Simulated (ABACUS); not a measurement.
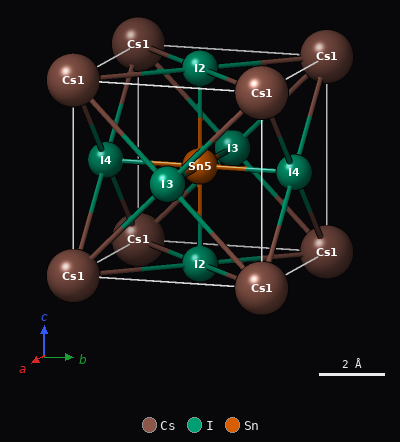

The structure as given in the input (ball-and-stick view of the cell of the calculation, seen slightly off an axis; atoms are numbered from 1 in the order of the input). An atom can appear more than once, as a periodic image. Near neighbours in the periodic cell (some may lie outside the picture): Cs has 12 I at 4.39 Å; I has 4 Cs at 4.39 Å and 2 Sn at 3.10 Å; Sn has 6 I at 3.10 Å.

Band-structure run of CsSnI₃ (part 1 of 2)

System: CsSnI₃ (Pm-3m, 5 atoms in the cell).
Method: Kohn-Sham DFT of a periodic cell, r2SCAN, SG15 ONCV 1.2 PBE, no spin polarisation (ABACUS 3.10.1).

The structure derives from an entry of the Crystallography Open Database. It belongs to a series of runs on one base structure; here: bands on the converged density.

## Input file
```
INPUT_PARAMETERS
suffix              CsSnI3
calculation         nscf
basis_type          pw
pseudo_dir          ./
symmetry            -1
dft_functional      MGGA_X_R2SCAN+MGGA_C_R2SCAN
ecutwfc             84.0
pseudo_rcut         7
nspin               1
nbands              51
ks_solver           dav
smearing_method     fd
smearing_sigma      0.00367493
scf_thr             1e-08
scf_nmax            100
mixing_type         broyden
mixing_beta         0.7
mixing_tau          1
init_chg            file
pw_diag_thr         1e-07
out_band            1
kpar                4
```

## File STRU
```
ATOMIC_SPECIES
Cs 132.9055 Cs_ONCV_PBE-1.2.upf
I 126.9045 I_ONCV_PBE-1.2.upf
Sn 118.7100 Sn_ONCV_PBE-1.2.upf

LATTICE_CONSTANT
1.8897261246

LATTICE_VECTORS
6.2057000000 0.0000000000 0.0000000000
0.0000000000 6.2057000000 0.0000000000
0.0000000000 0.0000000000 6.2057000000

ATOMIC_POSITIONS
Direct

Cs
0.0
1
0.0000000000 0.0000000000 0.0000000000 1 1 1

I
0.0
3
0.5000000000 0.5000000000 0.0000000000 1 1 1
0.0000000000 0.5000000000 0.5000000000 1 1 1
0.5000000000 0.0000000000 0.5000000000 1 1 1

Sn
0.0
1
0.5000000000 0.5000000000 0.5000000000 1 1 1
```

## File KPT
```
K_POINTS
8
Line
0.00000000 0.00000000 0.00000000 6 // G
0.00000000 0.50000000 0.00000000 6 // X
0.50000000 0.50000000 0.00000000 6 // M
0.00000000 0.00000000 0.00000000 6 // G
0.50000000 0.50000000 0.50000000 6 // R
0.00000000 0.50000000 0.00000000 1 // X
0.50000000 0.50000000 0.00000000 6 // M
0.50000000 0.50000000 0.50000000 1 // R
```

Run on 4 threads of Intel Xeon @ 2.90GHz (Ice Lake), 128 GiB of memory available, shared host.

Command:
```bash
OMP_NUM_THREADS=1 mpirun -np 4 abacus > log
```

## Output
```
ABACUS v3.10.1

               Atomic-orbital Based Ab-initio Computation at UStc

 ------------------------------------------------------------------------------------

 READING GENERAL INFORMATION
                           global_out_dir = OUT.CsSnI3/
                           global_in_card = INPUT
                               pseudo_dir = ./
                              orbital_dir =
                                    DSIZE = 4
                                    GSIZE = 1

 READING UNITCELL INFORMATION
                                    ntype = 3
                  lattice constant (Bohr) = 1.88973
              lattice constant (Angstrom) = 1

 READING ATOM TYPE 1
                               atom label = Cs
                      L=0, number of zeta = 1
                      L=1, number of zeta = 1
                      L=2, number of zeta = 1
             number of atom for this type = 1

 READING ATOM TYPE 2
                               atom label = I
                      L=0, number of zeta = 1
                      L=1, number of zeta = 1
                      L=2, number of zeta = 1
             number of atom for this type = 3

 READING ATOM TYPE 3
                               atom label = Sn
                      L=0, number of zeta = 1
                      L=1, number of zeta = 1
                      L=2, number of zeta = 1
             number of atom for this type = 1

                        TOTAL ATOM NUMBER = 5
DIRECT COORDINATES
    atom                   x                   y                   z     mag                  vx                  vy                  vz
taud_Cs1            0.0000000000        0.0000000000        0.0000000000  0.0000        0.0000000000        0.0000000000        0.0000000000
taud_I1            0.5000000000        0.5000000000        0.0000000000  0.0000        0.0000000000        0.0000000000        0.0000000000
taud_I2            0.0000000000        0.5000000000        0.5000000000  0.0000        0.0000000000        0.0000000000        0.0000000000
taud_I3            0.5000000000        0.0000000000        0.5000000000  0.0000        0.0000000000        0.0000000000        0.0000000000
taud_Sn1            0.5000000000        0.5000000000        0.5000000000  0.0000        0.0000000000        0.0000000000        0.0000000000

                          Volume (Bohr^3) = 1612.76
                             Volume (A^3) = 238.986

 Lattice vectors: (Cartesian coordinate: in unit of a_0)
              +6.2057                  +0                  +0
                   +0             +6.2057                  +0
                   +0                  +0             +6.2057
 Reciprocal vectors: (Cartesian coordinate: in unit of 2 pi/a_0)
            +0.161142                  -0                  +0
                   -0           +0.161142                  -0
                   +0                  -0           +0.161142
 The esolver type has been set to : ksdft_pw

                PAO radial cut off (Bohr) = 7

 Read in pseudopotential file is Cs_ONCV_PBE-1.2.upf
                     pseudopotential type = NC
          exchange-correlation functional = PBE
                 nonlocal core correction = 0
                        valence electrons = 9
                                     lmax = 2
                           number of zeta = 0
                     number of projectors = 6
                           L of projector = 0
                           L of projector = 0
                           L of projector = 1
                           L of projector = 1
                           L of projector = 2
                           L of projector = 2
 XC functional updated to : MGGA_X_R2SCAN+MGGA_C_R2SCAN
          exchange-correlation functional = MGGA_X_R2SCAN+MGGA_C_R2SCAN
                PAO radial cut off (Bohr) = 7

 Read in pseudopotential file is I_ONCV_PBE-1.2.upf
                     pseudopotential type = NC
          exchange-correlation functional = PBE
                 nonlocal core correction = 0
                        valence electrons = 17
                                     lmax = 2
                           number of zeta = 0
                     number of projectors = 6
                           L of projector = 0
                           L of projector = 0
                           L of projector = 1
                           L of projector = 1
                           L of projector = 2
                           L of projector = 2
 XC functional updated to : MGGA_X_R2SCAN+MGGA_C_R2SCAN
          exchange-correlation functional = MGGA_X_R2SCAN+MGGA_C_R2SCAN
                PAO radial cut off (Bohr) = 7

 Read in pseudopotential file is Sn_ONCV_PBE-1.2.upf
                     pseudopotential type = NC
          exchange-correlation functional = PBE
                 nonlocal core correction = 0
                        valence electrons = 14
                                     lmax = 2
                           number of zeta = 0
                     number of projectors = 6
                           L of projector = 0
                           L of projector = 0
                           L of projector = 1
                           L of projector = 1
                           L of projector = 2
                           L of projector = 2
 XC functional updated to : MGGA_X_R2SCAN+MGGA_C_R2SCAN
          exchange-correlation functional = MGGA_X_R2SCAN+MGGA_C_R2SCAN
     initial pseudo atomic orbital number = 0

 SETUP THE ELECTRONS NUMBER
            electron number of element Cs = 9
      total electron number of element Cs = 9
             electron number of element I = 17
       total electron number of element I = 51
            electron number of element Sn = 14
      total electron number of element Sn = 14
            AUTOSET number of electrons:  = 74
                           occupied bands = 37
                                   NBANDS = 51
                                   NLOCAL = 45

%%%%%%%%%%%%%%%%%%%%%%%%%%%%%%%%%%%%%%%%%%%%%%%%%%%%%%%%%%%%%%%%%%%%%%%%%%%%%%%%%%%%%%%%%%%%%%%%%%%%%%%%%%
 Warning: the number of valence electrons in pseudopotential > 1 for Cs: [Xe] 6s1
 Warning: the number of valence electrons in pseudopotential > 7 for I: [Kr] 4d10 5s2 5p5
 Warning: the number of valence electrons in pseudopotential > 4 for Sn: [Kr] 4d10 5s2 5p2
 Pseudopotentials with additional electrons can yield (more) accurate outcomes, but may be less efficient.
 If you're confident that your chosen pseudopotential is appropriate, you can safely ignore this warning.
%%%%%%%%%%%%%%%%%%%%%%%%%%%%%%%%%%%%%%%%%%%%%%%%%%%%%%%%%%%%%%%%%%%%%%%%%%%%%%%%%%%%%%%%%%%%%%%%%%%%%%%%%%

 SETUP THE PLANE WAVE BASIS
 energy cutoff for charge/potential (unit:Ry) = 336
            fft grid for charge/potential = [ 72, 72, 72 ]
                        fft grid division = [ 1, 1, 1 ]
        big fft grid for charge/potential = [ 72, 72, 72 ]
                                     nbxx = 373248
                                     nrxx = 373248

 SETUP PLANE WAVES FOR CHARGE/POTENTIAL
                    number of plane waves = 167901
                         number of sticks = 3697

 PARALLEL PW FOR CHARGE/POTENTIAL
     PROC   COLUMNS(POT)             PW
        1           3697         167901
 --------------- sum -------------------
        1           3697         167901
                            number of |g| = 978
                                  max |g| = 30.3812
                                  min |g| = 0

----------- Double Check Mixing Parameters Begin ------------
mixing_type: broyden
mixing_beta: 0.7
mixing_gg0: 1
mixing_gg0_min: 0.1
mixing_ndim: 8
----------- Double Check Mixing Parameters End ------------

 SETUP K-POINTS
                                    nspin = 1
                                   nkstot = 38
K-POINTS DIRECT COORDINATES
 KPOINTS    DIRECT_X    DIRECT_Y    DIRECT_Z  WEIGHT
       1  0.00000000  0.00000000  0.00000000  1.0000
       2  0.00000000  0.08333333  0.00000000  1.0000
       3  0.00000000  0.16666667  0.00000000  1.0000
       4  0.00000000  0.25000000  0.00000000  1.0000
       5  0.00000000  0.33333333  0.00000000  1.0000
       6  0.00000000  0.41666667  0.00000000  1.0000
       7  0.00000000  0.50000000  0.00000000  1.0000
       8  0.08333333  0.50000000  0.00000000  1.0000
       9  0.16666667  0.50000000  0.00000000  1.0000
      10  0.25000000  0.50000000  0.00000000  1.0000
      11  0.33333333  0.50000000  0.00000000  1.0000
      12  0.41666667  0.50000000  0.00000000  1.0000
      13  0.50000000  0.50000000  0.00000000  1.0000
      14  0.41666667  0.41666667  0.00000000  1.0000
      15  0.33333333  0.33333333  0.00000000  1.0000
      16  0.25000000  0.25000000  0.00000000  1.0000
      17  0.16666667  0.16666667  0.00000000  1.0000
      18  0.08333333  0.08333333  0.00000000  1.0000
      19  0.00000000  0.00000000  0.00000000  1.0000
      20  0.08333333  0.08333333  0.08333333  1.0000
      21  0.16666667  0.16666667  0.16666667  1.0000
      22  0.25000000  0.25000000  0.25000000  1.0000
      23  0.33333333  0.33333333  0.33333333  1.0000
      24  0.41666667  0.41666667  0.41666667  1.0000
      25  0.50000000  0.50000000  0.50000000  1.0000
      26  0.41666667  0.50000000  0.41666667  1.0000
      27  0.33333333  0.50000000  0.33333333  1.0000
      28  0.25000000  0.50000000  0.25000000  1.0000
      29  0.16666667  0.50000000  0.16666667  1.0000
      30  0.08333333  0.50000000  0.08333333  1.0000
[... 8 further k points ...]

           k-point number in this process = 10
       minimum distributed K point number = 9

[... K-POINTS CARTESIAN COORDINATES: 10 rows ...]

[... K-POINTS DIRECT COORDINATES: 10 rows ...]

 SETUP PLANE WAVES FOR WAVE FUNCTIONS
     energy cutoff for wavefunc (unit:Ry) = 84
              fft grid for wave functions = [ 72, 72, 72 ]
                    number of plane waves = 23031
                         number of sticks = 973

 PARALLEL PW FOR WAVE FUNCTIONS
     PROC   COLUMNS(POT)             PW
        1            973          23031
 --------------- sum -------------------
        1            973          23031

 SETUP NONLOCAL PSEUDOPOTENTIALS IN PLANE WAVE BASIS
 Cs non-local projectors:
 projector 1 L=0
 projector 2 L=0
 projector 3 L=1
 projector 4 L=1
 projector 5 L=2
 projector 6 L=2
 I non-local projectors:
 projector 1 L=0
 projector 2 L=0
 projector 3 L=1
 projector 4 L=1
 projector 5 L=2
 projector 6 L=2
 Sn non-local projectors:
 projector 1 L=0
 projector 2 L=0
 projector 3 L=1
 projector 4 L=1
 projector 5 L=2
 projector 6 L=2
      TOTAL NUMBER OF NONLOCAL PROJECTORS = 90

 Init Non-Local PseudoPotential table :
 Init Non-Local-Pseudopotential done.

                                     npwx = 21034

 -------------------------------------------
 NONSELF-CONSISTENT
 -------------------------------------------

                                 init_chg = file
 try to read charge from file
 Read in the charge density: OUT.CsSnI3//CsSnI3-CHARGE-DENSITY.restart
 try to read kinetic energy density from file
 Read in the kinetic energy density: OUT.CsSnI3//CsSnI3-TAU-DENSITY.restart

 PW ALGORITHM --------------- ION=   1  ELEC=   1--------------------------------

 k(1/38) Iter steps (avg)=31 threshold=1e-07

 k(2/38) Iter steps (avg)=40 threshold=1e-07
 k(3/38) Iter steps (avg)=29 threshold=1e-07

 k(4/38) Iter steps (avg)=27 threshold=1e-07
 k(5/38) Iter steps (avg)=29 threshold=1e-07
 k(6/38) Iter steps (avg)=24 threshold=1e-07

 k(7/38) Iter steps (avg)=24 threshold=1e-07
 k(8/38) Iter steps (avg)=21 threshold=1e-07
 k(9/38) Iter steps (avg)=23 threshold=1e-07
 k(10/38) Iter steps (avg)=21 threshold=1e-07
[... levels at 10 k points of this process ...]

 Density error is 0.00000000000
                          Error Threshold = 1.00000000000e-07
----------------------------------------------------------
     Energy           Rydberg                 eV
```
